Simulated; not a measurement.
# Be_Si (−2) in a 72-atom cell of SiO2 (P3_121)

Wanted: the geometry of Be_Si at charge −2 in SiO2 (P3_121), and the states that it brings. We take a cell of 72 host atoms with 1 Si taken out and 1 Be put in.

Method: plane-wave PAW DFT, r2SCAN; relaxation and single points of a defect supercell at fixed charge in a uniform background.

**1. The starting structure**

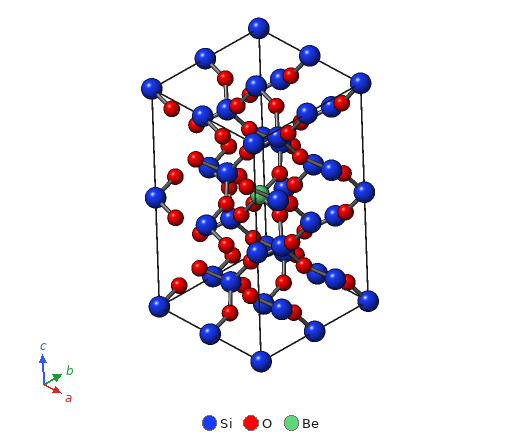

The cell as given, slightly off an axis (silicon blue, oxygen red, beryllium green). Bonds to atoms that aren't drawn are left out. Some periodic images of atoms are drawn too.

The cell holds 72 atoms: 23 Si, 48 O and 1 Be. Cell: a = 9.842 Å, b = 9.842 Å, c = 10.833 Å, α = 90.0°, β = 90.0°, γ = 120.0°. It derives from SiO2 (space group P3_121). Nearest the centre at fractional (0.266, 0.266, 0.500): Be10 at 0.00 Å, O9 at 1.61 Å, O14 at 1.61 Å, O16 at 1.62 Å, O4 at 1.62 Å, Si30 at 3.06 Å, Si38 at 3.06 Å, Si12 at 3.06 Å. The cell carries charge −2.

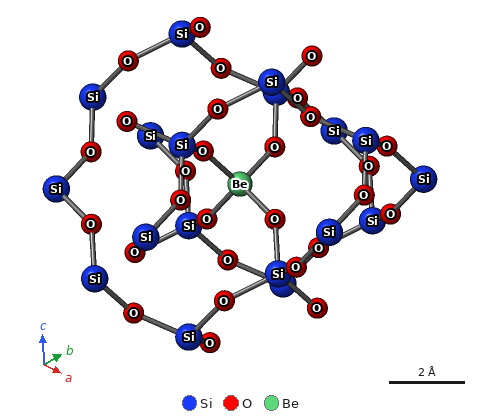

The atoms within 5 Å of the centre.

Screening for the image-charge correction: ε∞ = (2.49, 2.49, 2.52), ε0 = (4.64, 4.64, 4.86), computed on the host (DFPT, PBEsol, on the r2SCAN cell), and a cell off the functional's own equilibrium shifts the ionic part.

The cell's shortest repeat is 9.8 Å.

**2. Geometry, r2SCAN**

Random displacements of about 0.05 Å break the site symmetry at the start, so that the relaxation can reach a distorted minimum if there is one. Forces are taken at one point at (¼, ¼, ¼). The cell holds 2 electrons more than the neutral one, with a uniform background that keeps it neutral on the whole.

Input file qm2.relax/input.yaml:

```yaml
crystal:
  lattice:
    - [9.84220413, 0.0, 0.0]
    - [-4.92110207, 8.52359881, 0.0]
    - [0.0, 0.0, 10.83306953]
  atoms:
    - { symbol: Si, position: [0.26551436, 0.26551436, 0.0] }
    - { symbol: Si, position: [0.0, 0.23448564, 0.33333333] }
    - { symbol: Si, position: [0.23448564, 0.0, 0.16666667] }
    - { symbol: O, position: [0.13451903, 0.2066065, 0.39229212] }
    - { symbol: O, position: [0.2933935, 0.42791253, 0.05895878] }
    - { symbol: O, position: [0.07208747, 0.36548097, 0.22562545] }
    - { symbol: O, position: [0.2066065, 0.13451903, 0.10770788] }
    - { symbol: O, position: [0.36548097, 0.07208747, 0.27437455] }
    - { symbol: O, position: [0.42791253, 0.2933935, 0.44104122] }
    - { symbol: Be, position: [0.26551436, 0.26551436, 0.5] }
    - { symbol: Si, position: [0.0, 0.23448564, 0.83333333] }
    - { symbol: Si, position: [0.23448564, 0.0, 0.66666667] }
    - { symbol: O, position: [0.13451903, 0.2066065, 0.89229212] }
    - { symbol: O, position: [0.2933935, 0.42791253, 0.55895878] }
    - { symbol: O, position: [0.07208747, 0.36548097, 0.72562545] }
    - { symbol: O, position: [0.2066065, 0.13451903, 0.60770788] }
    - { symbol: O, position: [0.36548097, 0.07208747, 0.77437455] }
    - { symbol: O, position: [0.42791253, 0.2933935, 0.94104122] }
    - { symbol: Si, position: [0.26551436, 0.76551436, 0.0] }
    - { symbol: Si, position: [0.0, 0.73448564, 0.33333333] }
    - { symbol: Si, position: [0.23448564, 0.5, 0.16666667] }
    - { symbol: O, position: [0.13451903, 0.7066065, 0.39229212] }
    - { symbol: O, position: [0.2933935, 0.92791253, 0.05895878] }
    - { symbol: O, position: [0.07208747, 0.86548097, 0.22562545] }
    - { symbol: O, position: [0.2066065, 0.63451903, 0.10770788] }
    - { symbol: O, position: [0.36548097, 0.57208747, 0.27437455] }
    - { symbol: O, position: [0.42791253, 0.7933935, 0.44104122] }
    - { symbol: Si, position: [0.26551436, 0.76551436, 0.5] }
    - { symbol: Si, position: [0.0, 0.73448564, 0.83333333] }
    - { symbol: Si, position: [0.23448564, 0.5, 0.66666667] }
    - { symbol: O, position: [0.13451903, 0.7066065, 0.89229212] }
    - { symbol: O, position: [0.2933935, 0.92791253, 0.55895878] }
    - { symbol: O, position: [0.07208747, 0.86548097, 0.72562545] }
    - { symbol: O, position: [0.2066065, 0.63451903, 0.60770788] }
    - { symbol: O, position: [0.36548097, 0.57208747, 0.77437455] }
    - { symbol: O, position: [0.42791253, 0.7933935, 0.94104122] }
    - { symbol: Si, position: [0.76551436, 0.26551436, 0.0] }
    - { symbol: Si, position: [0.5, 0.23448564, 0.33333333] }
    - { symbol: Si, position: [0.73448564, 0.0, 0.16666667] }
    - { symbol: O, position: [0.63451903, 0.2066065, 0.39229212] }
    - { symbol: O, position: [0.7933935, 0.42791253, 0.05895878] }
    - { symbol: O, position: [0.57208747, 0.36548097, 0.22562545] }
    - { symbol: O, position: [0.7066065, 0.13451903, 0.10770788] }
    - { symbol: O, position: [0.86548097, 0.07208747, 0.27437455] }
    - { symbol: O, position: [0.92791253, 0.2933935, 0.44104122] }
    - { symbol: Si, position: [0.76551436, 0.26551436, 0.5] }
    - { symbol: Si, position: [0.5, 0.23448564, 0.83333333] }
    - { symbol: Si, position: [0.73448564, 0.0, 0.66666667] }
    - { symbol: O, position: [0.63451903, 0.2066065, 0.89229212] }
    - { symbol: O, position: [0.7933935, 0.42791253, 0.55895878] }
    - { symbol: O, position: [0.57208747, 0.36548097, 0.72562545] }
    - { symbol: O, position: [0.7066065, 0.13451903, 0.60770788] }
    - { symbol: O, position: [0.86548097, 0.07208747, 0.77437455] }
    - { symbol: O, position: [0.92791253, 0.2933935, 0.94104122] }
    - { symbol: Si, position: [0.76551436, 0.76551436, 0.0] }
    - { symbol: Si, position: [0.5, 0.73448564, 0.33333333] }
    - { symbol: Si, position: [0.73448564, 0.5, 0.16666667] }
    - { symbol: O, position: [0.63451903, 0.7066065, 0.39229212] }
    - { symbol: O, position: [0.7933935, 0.92791253, 0.05895878] }
    - { symbol: O, position: [0.57208747, 0.86548097, 0.22562545] }
    - { symbol: O, position: [0.7066065, 0.63451903, 0.10770788] }
    - { symbol: O, position: [0.86548097, 0.57208747, 0.27437455] }
    - { symbol: O, position: [0.92791253, 0.7933935, 0.44104122] }
    - { symbol: Si, position: [0.76551436, 0.76551436, 0.5] }
    - { symbol: Si, position: [0.5, 0.73448564, 0.83333333] }
    - { symbol: Si, position: [0.73448564, 0.5, 0.66666667] }
    - { symbol: O, position: [0.63451903, 0.7066065, 0.89229212] }
    - { symbol: O, position: [0.7933935, 0.92791253, 0.55895878] }
    - { symbol: O, position: [0.57208747, 0.86548097, 0.72562545] }
    - { symbol: O, position: [0.7066065, 0.63451903, 0.60770788] }
    - { symbol: O, position: [0.86548097, 0.57208747, 0.77437455] }
    - { symbol: O, position: [0.92791253, 0.7933935, 0.94104122] }
  host:
    repeats: [2, 2, 2]
    atoms:
      - { symbol: Si, position: [0.53102872, 0.53102872, 0.0] }
      - { symbol: Si, position: [0.0, 0.46897128, 0.66666667] }
      # ... 7 more atoms of the perfect host
total_charge: -2
basis:
  ecutwfc: 500
  xc_grid: 2
hamiltonian:
  xc: r2scan
  pseudopotentials: { kind: paw, paw: { folder: soft_1 } }
kpoints:
  mp_grid: { grid: [1, 1, 1], shift: [0.25, 0.25, 0.25] }
scf:
  occupations: { method: fixed }
  max_iter: 100
output:
  forces: true
  charged_corrections:
    epsilon: [2.49, 2.49, 2.52]
    static_epsilon: [4.64, 4.64, 4.86]
    defect_position: [0.265514, 0.265514, 0.5]
relax:
  f_tol: 0.02
  max_steps: 80
  random_displacement: { amplitude: 0.05, seed: 5764 }
checkpoint:
  write: "../qm2.relax.run"
  compress: false
  write_wavefunctions: true
  write_every: 100000
```

Run with:

```
> dft run input.yaml --threads 4 --pin off --max-ram 15073MiB --backend cpu --events-out ev --progress --plain --runs-dir out
```

Numbers of over 12 decimals in the logs are rounded to 6 here.

What it wrote:

```text
[... repeated set-up lines and file paths are left out, and long positions are rounded to six places ...]
Engine: dft, aarch64-unknown-linux-gnu
Pseudopotentials: kind: paw
Pseudopotential: Si, paw, valence charge 4, recommended cutoff 500 eV (meta_gga), soft_1/Si.paw
Pseudopotential: O, paw, valence charge 6, recommended cutoff 500 eV (meta_gga), soft_1/O.paw
Pseudopotential: Be, paw, valence charge 2, recommended cutoff 500 eV (meta_gga), soft_1/Be.paw
Functional definition: r2SCAN
  parameter k0 = 0.174
  parameter k1 = 0.065
  parameter a1 = 4.9479
  exchange = r2scan_x(k0 = k0, k1 = k1, a1 = a1)
  correlation = r2scan_c
Crystal: 72 atoms, lattice volume = 908.797 Å³
Basis set: ecut = 500 eV, 23025 PW (Γ), exchange–correlation on 144×144×160 points (8 copies of the dense FFT grid, shifted against one another)
Bands: 264, of which v1, the nominal top of the filled ones, is band 192 counted from 1 (191 counted from 0)
Symmetry: 1 space group operations
k-points: 1
Non-local potential: Si, projectors of the file, l = 0: 2, l = 1: 2, l = 2: 1
Non-local potential: O, projectors of the file, l = 0: 2, l = 1: 2, l = 2: 1
Non-local potential: Be, projectors of the file, l = 0: 2, l = 1: 2, l = 2: 1
PAW form: soft (Blöchl's): semilocal exchange-correlation on the pseudo side does not see the compensation charge
PAW frozen core: Si, regenerated for the run's functional (the file was generated under x = pbe(κ = 0.804, μ = 0.219515), c = pbe(β = 0.066725))
PAW frozen core: O, regenerated for the run's functional (the file was generated under x = pbe(κ = 0.804, μ = 0.219515), c = pbe(β = 0.066725))
PAW frozen core: Be, regenerated for the run's functional (the file was generated under x = pbe(κ = 0.804, μ = 0.219515), c = pbe(β = 0.066725))
PAW one-centre angular grid: Si, 302 points (default); XC on 160 Gauss nodes
PAW one-centre angular grid: O, 302 points (default); XC on 160 Gauss nodes
PAW one-centre angular grid: Be, 302 points (default); XC on 224 Gauss nodes
Initial density: superposition of atomic densities (chi_scale 0.1, normalization cell, long waves kept (reshape's long-wave potential 0.13 eV rms))
Initial wavefunctions: pseudopotential atomic-orbital guess
Functional: x = r2scan, c = r2scan; τ floored in thin density (d = 2e-4 eV/Å³)
SCF iter   1: F=—  HF=-42183.867805 eV  |F-HF|=—  |Δ(HF+E_count)|=         —  Δρ=1.21e-1  dr2=1.30e2  dr2_τ=1.54e1  ethr=3.10e-3  ⟨swp⟩=5.0  Hψ=860  notcnv=0  defer=69
preconditioner: auto → Resta (q_TF=auto, 2.363 Å⁻¹)  ε∞=2.6  [insulator: Δε(μ)=7.329 eV  Ē_g=19.073 eV  n_scr=212 (ndim 8)  ℏωp=24.1 eV  f_vac=0.005  ε∞_Penn≈2.6]
SCF iter   2: F=—  HF=-42156.057089 eV  |F-HF|=—  |Δ(HF+E_count)|=    2.78e1  Δρ=4.37e-2  dr2=9.34e0  dr2_τ=2.64e0  ethr=3.10e-3  ⟨swp⟩=3.0  Hψ=616  notcnv=0  defer=68
SCF iter   3: F=—  HF=-42158.531062 eV  |F-HF|=—  |Δ(HF+E_count)|=    2.47e0  Δρ=2.10e-2  dr2=2.44e0  dr2_τ=1.61e-1  ethr=2.43e-3  ⟨swp⟩=2.0  Hψ=276  notcnv=0  defer=69
SCF iter   4: F=—  HF=-42158.922135 eV  |F-HF|=—  |Δ(HF+E_count)|=   3.91e-1  Δρ=3.09e-3  dr2=6.53e-2  dr2_τ=8.59e-3  ethr=6.36e-4  ⟨swp⟩=4.0  Hψ=393  notcnv=0  defer=70
SCF iter   5: F=—  HF=-42158.925776 eV  |F-HF|=—  |Δ(HF+E_count)|=   3.64e-3  Δρ=1.42e-3  dr2=1.29e-2  dr2_τ=1.87e-3  ethr=1.70e-5  ⟨swp⟩=3.0  Hψ=424  notcnv=0  defer=70
SCF iter   6: F=—  HF=-42158.927391 eV  |F-HF|=—  |Δ(HF+E_count)|=   1.62e-3  Δρ=3.78e-4  dr2=1.07e-3  dr2_τ=8.81e-5  ethr=3.35e-6  ⟨swp⟩=2.0  Hψ=346  notcnv=0  defer=70
SCF iter   7: F=—  HF=-42158.928636 eV  |F-HF|=—  |Δ(HF+E_count)|=   1.25e-3  Δρ=1.44e-4  dr2=1.50e-4  dr2_τ=1.62e-5  ethr=2.79e-7  ⟨swp⟩=2.0  Hψ=388  notcnv=0  defer=70
SCF iter   8: F=-42158.928654 eV  HF=-42158.928651 eV  |F-HF|=3.26e-6  |Δ(HF+E_count)|=   1.51e-5  Δρ=3.53e-5  dr2=9.47e-6  dr2_τ=9.63e-7  ethr=2.60e-9  ⟨swp⟩=4.0  Hψ=1004  notcnv=0
SCF 1 converged in 8 iterations: F = -42158.928654 eV  dr2 = 9.47e-6
  greatest PAW one-centre occupation: 0.874 electrons in one spin orbital (limit 2), on the O atom at site 7 (counted from 0), in its partial waves of l = 0
relax step   1: F+E_penalty+E_count = -42158.92865439 eV  Δ(F+E_penalty+E_count) = +0.000e0 eV  max|allowed force component| = 6.166e0 eV/Å  Δτ_max = 0.0000 Å  (8 SCF iters, dr2 threshold 1.00e-5 eV, accepted)
[... the SCF cycles and remarks between the steps are left out from here to the last step ...]
relax step   2: F+E_penalty+E_count = -42161.75189981 eV  Δ(F+E_penalty+E_count) = -2.823e0 eV  max|allowed force component| = 3.845e0 eV/Å  Δτ_max = 0.0661 Å  (6 SCF iters, dr2 threshold 1.00e-4 eV, accepted)
relax step   3: F+E_penalty+E_count = -42163.52137058 eV  Δ(F+E_penalty+E_count) = -1.769e0 eV  max|allowed force component| = 1.106e0 eV/Å  Δτ_max = 0.2000 Å  (7 SCF iters, dr2 threshold 1.00e-4 eV, accepted)
relax step   4: F+E_penalty+E_count = -42163.74810749 eV  Δ(F+E_penalty+E_count) = -2.267e-1 eV  max|allowed force component| = 4.860e-1 eV/Å  Δτ_max = 0.1490 Å  (6 SCF iters, dr2 threshold 1.00e-4 eV, accepted)
relax step   5: F+E_penalty+E_count = -42163.77423291 eV  Δ(F+E_penalty+E_count) = -2.613e-2 eV  max|allowed force component| = 7.889e-2 eV/Å  Δτ_max = 0.0341 Å  (6 SCF iters, dr2 threshold 1.95e-5 eV, accepted)
relax step   6: F+E_penalty+E_count = -42163.77812860 eV  Δ(F+E_penalty+E_count) = -3.896e-3 eV  max|allowed force component| = 3.305e-2 eV/Å  Δτ_max = 0.0101 Å  (7 SCF iters, accepted)
relax step   7: F+E_penalty+E_count = -42163.78288283 eV  Δ(F+E_penalty+E_count) = -4.754e-3 eV  max|allowed force component| = 3.200e-2 eV/Å  Δτ_max = 0.0245 Å  (8 SCF iters, accepted)
SCF iter   1: F=—  HF=-42163.779767 eV  |F-HF|=—  |Δ(HF+E_count)|=         —  Δρ=9.06e-4  dr2=4.82e-3  dr2_τ=7.47e-2  ethr=1.25e-5  ⟨swp⟩=5.0  Hψ=532  notcnv=0  defer=70
SCF iter   2: F=—  HF=-42163.783273 eV  |F-HF|=—  |Δ(HF+E_count)|=   3.51e-3  Δρ=5.56e-4  dr2=1.99e-3  dr2_τ=8.83e-5  ethr=1.25e-6  ⟨swp⟩=2.0  Hψ=462  notcnv=0  defer=70
SCF iter   3: F=—  HF=-42163.782981 eV  |F-HF|=—  |Δ(HF+E_count)|=   2.92e-4  Δρ=2.43e-4  dr2=3.41e-4  dr2_τ=5.52e-5  ethr=5.19e-7  ⟨swp⟩=2.0  Hψ=377  notcnv=0  defer=70
SCF iter   4: F=—  HF=-42163.782943 eV  |F-HF|=—  |Δ(HF+E_count)|=   3.80e-5  Δρ=1.07e-4  dr2=5.55e-5  dr2_τ=5.55e-6  ethr=8.89e-8  ⟨swp⟩=2.0  Hψ=306  notcnv=0  defer=68
SCF iter   5: F=—  HF=-42163.783710 eV  |F-HF|=—  |Δ(HF+E_count)|=   7.67e-4  Δρ=2.85e-5  dr2=6.53e-6  dr2_τ=9.14e-7  ethr=1.45e-8  ⟨swp⟩=2.0  Hψ=370  notcnv=0  defer=68
SCF iter   6: F=—  HF=-42163.783709 eV  |F-HF|=—  |Δ(HF+E_count)|=   1.14e-6  Δρ=8.44e-6  dr2=5.09e-7  dr2_τ=2.84e-8  ethr=1.70e-9  ⟨swp⟩=2.0  Hψ=344  notcnv=0  defer=68
SCF iter   7: F=—  HF=-42163.783709 eV  |F-HF|=—  |Δ(HF+E_count)|=   9.44e-8  Δρ=4.96e-6  dr2=1.65e-7  dr2_τ=1.53e-8  ethr=2.60e-11  ⟨swp⟩=5.0  Hψ=910  notcnv=0
SCF iter   8: F=-42163.783708 eV  HF=-42163.783708 eV  |F-HF|=2.11e-10  |Δ(HF+E_count)|=   3.66e-8  Δρ=6.81e-7  dr2=3.05e-9  dr2_τ=4.94e-10  ethr=2.60e-11  ⟨swp⟩=5.0  Hψ=799  notcnv=0
SCF 8 converged in 8 iterations: F = -42163.783708 eV  dr2 = 3.05e-9
relax step   8: F+E_penalty+E_count = -42163.78370849 eV  Δ(F+E_penalty+E_count) = -8.257e-4 eV  max|allowed force component| = 1.151e-2 eV/Å  Δτ_max = 0.0106 Å  (8 SCF iters, accepted)
NSCF: frozen V_eff on 1 k-points
the band table was solved once a step of the walk had ended and its energy, with any forces and stress, was formed, with the checks that follow a solve (1464 applications of the Hamiltonian). They found nothing against the state; [...]
iter 1 solved again at ethr=1.00e-12 eV; its pass at ethr=3.10e-3 eV (dr2=3.11e-9 eV) is discarded
SCF iter   1: F=—  HF=-42163.783708 eV  |F-HF|=—  |Δ(HF+E_count)|=         —  Δρ=6.80e-7  dr2=3.04e-9  dr2_τ=4.93e-10  ethr=1.00e-12  ⟨swp⟩=2.0  Hψ=926  notcnv=0
SCF iter   2: F=-42163.783708 eV  HF=-42163.783708 eV  |F-HF|=1.24e-10  |Δ(HF+E_count)|=  1.75e-10  Δρ=3.40e-7  dr2=8.64e-10  dr2_τ=6.33e-11  ethr=1.00e-12  ⟨swp⟩=2.0  Hψ=460  notcnv=0
SCF 9 converged in 2 iterations: F = -42163.783708 eV  dr2 = 8.64e-10
NSCF: frozen V_eff on 1 k-points
the band table was solved once a step of the walk had ended and its energy, with any forces and stress, was formed, with the checks that follow a solve (918 applications of the Hamiltonian). They found nothing against the state; [...]
SCF converged after 2 iterations
Free energy (F): -42163.783708 eV
Harris-Foulkes:  -42163.783708 eV  (|F-HF|=1.24e-10)
Internal energy: -42163.783708 eV  (E = F + TS)
E sigma→0 (E₀):  -42163.783708 eV
Fermi energy:    3.530200 eV
--- Per-component energies (eV) ---
  E_band       = -1947.049565
  E_kinetic    = 9396.705503
  E_local      = -23430.302428  (includes V_loc(G=0)·N_el)
  E_nonlocal   = 2979.837632
  E_hartree    = 8602.897210
  E_xc         = -4704.709185
  E_vxc        = -6217.588083  (∫ρ·V_xc dr)
  E_paw        = -19947.317795  (= ΣΔE_a)
  E_vpaw       = -2270.887365  (= ΣTr[D̂ρ^β])
  E_aug_tail   = 0.013639  (compensation charges beyond the density's cutoff)
  E_vtau       = 389.377085  (kinetic-family band-sum trace: ∫τ·v_τ [+ j·A + Jᵃ·Aᵃ] dr)
  E_ewald      = -15057.605121
  E_core_change = -3.303162  (= ΣΔE_core)
  E_smearing   = -0.000000  (= −TS)
  E_closure    = 0.000000  (closes the sum)
  E_deformation_potential = -23.450796  (in the stress; not in F)
  Σ components = -42163.783708   (vs F -42163.783708, Δ=0.00e0)
--- Forces (eV/Å), atoms counted from 1 ---
  atom   1  Si     0.00177248     0.00242257     0.00037661
  atom   2  Si    -0.00719915    -0.00147251     0.00367932
  [... 1 atom left out ...]
  atom   4  O      0.00392952    -0.00271207    -0.00900409
  [... 4 atoms left out ...]
  atom   9  O      0.00241291     0.00219138     0.00040153
  atom  10  Be     0.00632246     0.01152774     0.00111446
  [... 1 atom left out ...]
  atom  12  Si     0.00386207    -0.00749257    -0.00325139
  [... 1 atom left out ...]
  atom  14  O     -0.00002283     0.00251614    -0.00115530
  [... 1 atom left out ...]
  atom  16  O     -0.00333663     0.00089565     0.00862092
  [... 13 atoms left out ...]
  atom  30  Si    -0.00168679    -0.00223289    -0.00134427
  [... 1 atom left out ...]
  atom  32  O      0.00190064    -0.00180234    -0.00115092
  [... 5 atoms left out ...]
  atom  38  Si    -0.00220357    -0.00221888     0.00143877
  [... 34 atoms left out ...]
  max |Σ_I F_I| component: 1.56e-3 eV/Å
--- Charged-cell corrections in eV (Makov–Payne, q = -2.000 e, ε = [4.640, 4.640, 4.860]) ---
  F (periodic)     = -42163.783708  (uncorrected; the corrections below are reported, never added to it)
  E_corr1          = +1.791898  (monopole, q²α_M/2ε̄L, of the cell on which ε is isotropic)
  F Makov-Payne    = -42161.991810  (F + E_corr1; no measured alignment; for a localised charge, not one spread in a band: unchecked)
  no potential alignment in this run, which stands beside a crystal: run the host's input off dft write-host-input, and read the two finished runs by dft place-levels (neither reads a slab, a wire or a sheet, whose cell leaves a vacuum)
--- Band table (eV) ---
  k-point 0: bands = ["-18.5253", "-18.3639", "-18.3378", "-18.2968", [... 256 left out ...] "14.8163", "14.8392", "14.9262", "14.9792"]
--- Relaxed structure (8 steps of the walk, 8 accepted, 0 SCFs on fresh bases) ---
  F+E_penalty+E_count = -42163.78370849 eV   max|allowed force component| = 1.151e-2 eV/Å
  atoms:
    - { symbol: Si, position: [0.263898, 0.263874, 0.000741] }
    - { symbol: Si, position: [0.012699, 0.231650, 0.338660] }
    [... 1 atom left out ...]
    - { symbol: O, position: [0.146903, 0.206022, 0.386735] }
    [... 4 atoms left out ...]
    - { symbol: O, position: [0.438598, 0.295480, 0.452516] }
    - { symbol: Be, position: [0.272289, 0.272298, 0.500668] }
    [... 1 atom left out ...]
    - { symbol: Si, position: [0.231524, 0.012738, 0.662740] }
    [... 1 atom left out ...]
    - { symbol: O, position: [0.295666, 0.438672, 0.548897] }
    [... 1 atom left out ...]
    - { symbol: O, position: [0.205820, 0.146856, 0.614569] }
    [... 13 atoms left out ...]
    - { symbol: Si, position: [0.238424, 0.499136, 0.658352] }
    [... 1 atom left out ...]
    - { symbol: O, position: [0.289535, 0.932008, 0.558311] }
    [... 5 atoms left out ...]
    - { symbol: Si, position: [0.499118, 0.238290, 0.343065] }
    [... 34 atoms left out ...]
```

It took 2.6 min on 4 threads of Arm Neoverse V1, shared host; peak memory 2.1 GiB; 9.9 min of CPU time.

(Continued in part 2 of 2.)

[Logs are printed without paths, hosts, clocks, repeated set-up lines and the standing remarks that a program may print on its own settings, such as how far it seeks lower states.]

[Hosts, paths, dates, database ids (printed as entryN), source tags and the programs' standing remarks are cut or masked in the printed files.]

[A defect's name tells the site on which it was built; relaxed atoms can leave that site.]

[For some hosts the program warned that the k-mesh of the response run may be too coarse for force constants and the static dielectric constant; such warnings are not shown here.]
